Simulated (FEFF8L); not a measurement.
# Fine structure above the Ce K edge of CeCo₂P₂

CeCo₂P₂ in the tetragonal space group I4/mmm, with a = 3.912 Å and c = 9.399 Å. The EXAFS of the Ce atoms was computed with FEFF from the structure: scattering paths within 5.8 Å, amplitude factor 0.9. Left: the oscillations, weighted by k². Right: the size of their Fourier transform over k from 3 to 14.5 1/Å. Ticks at the foot mark the neighbours' distances.

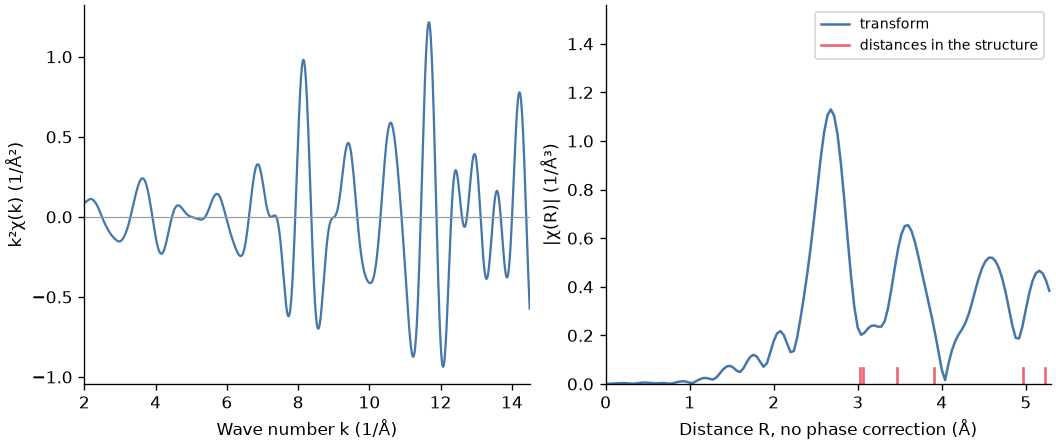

The nearest neighbours are eight P at 3.03 Å, eight Co at 3.06 Å, two P at 3.47 Å and four Ce at 3.91 Å. The transform's peaks needn't stand at these distances: no phase correction is made, shells interfere, scattering over several neighbours adds peaks of its own, and a heavy neighbour alone can give two peaks. The highest peak lies at 2.68 Å. The damping is that of 77 K in a Debye model with an assumed Debye temperature of 320 K. As all pairs share one Debye temperature, stiff bonds come out too soft and soft ones too stiff. The cell is a computed one, so distances may differ a little from measured ones.

Run time: 18 s on 1 thread of Intel Xeon Platinum 8488C (Sapphire Rapids), shared host (FEFF8L, EXAFS paths, CeCo2P2, core hole full).
